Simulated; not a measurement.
## Single-point calculation, with input and output: Si

The run: single-point calculation of Si (2 atoms in the cell). Method and program: DFT PBE, scalar-relativistic, plane waves, PAW, no spin polarisation.

The structure derives from an entry of the Crystallography Open Database. Figures and captions count atoms from 1; the log counts them from 0 in places.

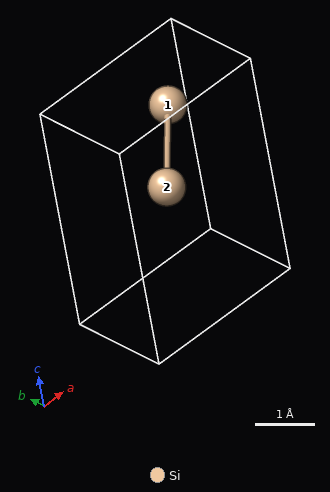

Fig. 1: The structure as given in the input (ball-and-stick view of the cell of the calculation, seen slightly off an axis; atoms are numbered from 1 in the order of the input).

## Results in brief

- outcome: converged
- space group (tolerance 0.01 Å): P-1 (2)
- electrons treated: 8
- free energy: −1271.5405 eV
- Fermi energy: 6.686 eV
- gap on the k-point mesh: 0.09 eV
- pressure: 2.61 GPa
- largest force (length of the vector): 1.519 eV/Å
- hardware: 2 threads of Intel Xeon @ 2.50GHz (Skylake/Cascade Lake), 32 GiB of memory available, shared host
- wall time: 37 s (CPU time 74 s)
- peak memory: 0.62 GiB

## The input
```yaml
crystal:
  lattice:
    - [0.0, 2.71356, 2.71356]
    - [2.71356, 0.0, 2.71356]
    - [2.71356, 2.71356, 0.0]
  atoms:
    - { symbol: Si, position: [0.75, 0.75, 0.75] }
    - { symbol: Si, position: [0.5178148019, 0.5007316065, 0.5115616198] }
basis:
  ecutwfc: 420
  fft_grid_basis: typed
kpoints:
  mp_grid: { grid: [12, 12, 12] }
hamiltonian:
  xc: pbe
scf:
  occupations: { method: gaussian, width: 0.05 }
output:
  forces: true
  stress: true
  eigenvalues: true
  bader: true
  write_density: true
  volumetric_format: npy
```

Run as:
```bash
dft run input.yaml --threads 2 --pin off --max-ram 4096MiB --backend cpu --events-out ev --progress --plain --runs-dir out
```

## Log
```
Engine: dft, x86_64-unknown-linux-gnu
Pseudopotentials: kind: paw
Pseudopotential: Si, paw, valence charge 4, recommended cutoff 420 eV (normal), Si.paw
Functional definition: PBE
  parameter kappa = 0.804
  parameter beta = 0.06672455060314922
  exchange = pbe_x(kappa = kappa, mu = beta*pi^2/3)
  correlation = pbe_c(beta = beta)
Crystal: 2 atoms, lattice volume = 39.962 Å³
Basis set: ecut = 420 eV, 749 PW (Γ), exchange–correlation on 54×54×54 points (8 copies of the dense FFT grid, shifted against one another)
Bands: 8, of which v1, the nominal top of the filled ones, is band 4 counted from 1 (3 counted from 0)
Symmetry: 2 space group operations
Space group: P-1 (ITA 2), of the structure as read, at distance tolerance 3.4e-5 Å
k-points: 868 of 1728
Non-local potential: Si, projectors of the file, l = 0: 2, l = 1: 2, l = 2: 2
PAW form: soft (Blöchl's): semilocal exchange-correlation on the pseudo side does not see the compensation charge
PAW one-centre angular grid: Si, 110 points (default); XC on 64 Gauss nodes
Initial density: superposition of atomic densities (neutral atoms: chi_scale 0, normalization atom), corrected by the library's trained network
Initial wavefunctions: pseudopotential atomic-orbital guess
Functional: x = pbe(κ = 0.804, μ = 0.2195149727645171), c = pbe(β = 0.06672455060314922)
SCF iter   1: F=—  HF=-1271.540082 eV  |F-HF|=—  |Δ(HF+E_count)|=         —  Δρ=1.16e-3  dr2=3.71e-4  ethr=1.77e-3  ⟨swp⟩=6.1  Hψ=62712  notcnv=0
preconditioner: auto → none  [insulator: Δε(μ)=0.103 eV  Ē_g=9.477 eV  σ=0.050 eV  W_gap=0.84  n_scr=8 (ndim 8)  ℏωp=16.6 eV  f_vac=0.000  D(μ)=0.02/eV (n_scr^D=0)  ε∞_Penn≈4.1]
SCF iter   2: F=—  HF=-1271.540413 eV  |F-HF|=—  |Δ(HF+E_count)|=   3.32e-4  Δρ=4.86e-4  dr2=4.93e-5  ethr=4.63e-6  ⟨swp⟩=2.2  Hψ=16990  notcnv=0
SCF iter   3: F=—  HF=-1271.540456 eV  |F-HF|=—  |Δ(HF+E_count)|=   4.21e-5  Δρ=1.20e-4  dr2=3.00e-6  ethr=6.16e-7  ⟨swp⟩=2.2  Hψ=10591  notcnv=0
iter 4 did not close the SCF: its close was put off for the readings that it lacked (scf_convergence_deferred on its scf_iter line)
SCF iter   4: F=-1271.540460 eV  HF=-1271.540460 eV  |F-HF|=4.59e-8  |Δ(HF+E_count)|=   4.04e-6  Δρ=1.32e-5  dr2=4.15e-8  ethr=3.75e-8  ⟨swp⟩=2.9  Hψ=10882  notcnv=0
iter 5 did not close the SCF: its close was put off for the readings that it lacked (scf_convergence_deferred on its scf_iter line)
SCF iter   5: F=-1271.540460 eV  HF=-1271.540460 eV  |F-HF|=1.40e-9  |Δ(HF+E_count)|=   5.31e-8  Δρ=1.84e-6  dr2=6.43e-10  ethr=5.19e-10  ⟨swp⟩=2.1  Hψ=10218  notcnv=0
SCF iter   6: F=-1271.540460 eV  HF=-1271.540460 eV  |F-HF|=8.87e-12  |Δ(HF+E_count)|=   1.58e-9  Δρ=1.84e-7  dr2=1.94e-11  ethr=8.04e-12  ⟨swp⟩=1.0  Hψ=20961  notcnv=0
SCF 1 converged in 6 iterations: F = -1271.540460 eV  dr2 = 1.94e-11
  greatest PAW one-centre occupation: 0.635 electrons in one spin orbital (limit 2), on the Si atom at site 1 (counted from 0), in its partial waves of l = 0
SCF converged after 6 iterations
Free energy (F): -1271.540460 eV
Harris-Foulkes:  -1271.540460 eV  (|F-HF|=8.87e-12)
Internal energy: -1271.540435 eV  (E = F + TS)
E sigma→0 (E₀):  -1271.540447 eV
Entropy (-TS):   -0.000025 eV (-0.012 meV/atom)
Fermi energy:    6.686402 eV
--- Per-component energies (eV) ---
  E_band       = 9.400451
  E_kinetic    = 80.962043
  E_local      = -54.867445  (includes V_loc(G=0)·N_el)
  E_nonlocal   = 52.117504
  E_hartree    = 14.902177
  E_xc         = -110.477247
  E_vxc        = -93.615459  (∫ρ·V_xc dr)
  E_paw        = -1025.626730  (= ΣΔE_a)
  E_vpaw       = -5.000546  (= ΣTr[D̂ρ^β])
  E_aug_tail   = 0.000012  (compensation charges beyond the density's cutoff)
  E_ewald      = -228.550749
  E_smearing   = -0.000025  (= −TS)
  E_closure    = 0.000000  (closes the sum)
  Σ components = -1271.540460   (vs F -1271.540460, Δ=0.00e0)
--- Forces (eV/Å), atoms counted from 1 ---
  atom   1  Si     0.60616520     1.14774318     0.78847410
  atom   2  Si    -0.60616520    -1.14774318    -0.78847410
  max |Σ_I F_I| component: 0.00e0 eV/Å
--- Stress (GPa, compression-positive) ---
        2.765653       2.287723       3.398261
        2.287723       2.404871       1.711089
        3.398261       1.711089       2.667742
  P = ⅓ Tr σ = 2.6128 GPa (26.128 kbar)
--- Band table (eV; the first three rows and the last of 868) ---
  k-point 0: bands = ["-5.7374", "5.7218", "6.4033", "6.6516", "8.5622", "8.6897", "9.1325", "9.6228"]
  k-point 1: bands = ["-5.6473", "5.3855", "5.8129", "6.3889", "8.7016", "8.8518", "9.3053", "10.3120"]
  k-point 2: bands = ["-5.3801", "3.9528", "5.4380", "6.0589", "8.5133", "9.1979", "9.7117", "11.7520"]
  k-point 867: bands = ["-3.1991", "-1.1438", "5.0379", "5.2301", "7.9016", "9.6153", "9.8556", "14.1069"]
--- Bader charges: 2 sites ---
  site symbol  charge [e]  shift [e]
     0     Si      0.0000     0.0000
     1     Si      0.0000     0.0000
  estimated error of the sums over rays = 1.7e-4 e
```

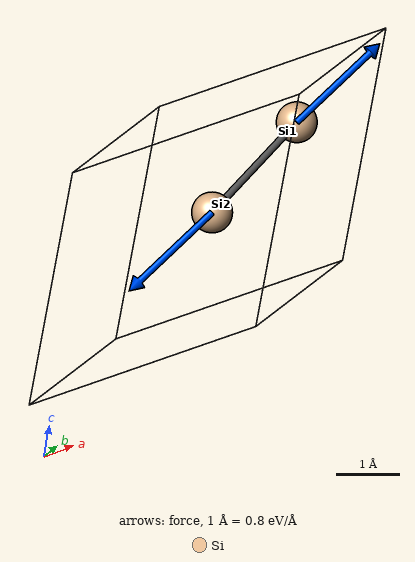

Fig. 2: Forces on the atoms as blue arrows (ball-and-stick view of the cell of the calculation, seen slightly off an axis; atoms are numbered from 1 in the order of the input). The largest act on Si1, Si2 (1.52 eV/Å). The geometry is not a stationary point of this energy.
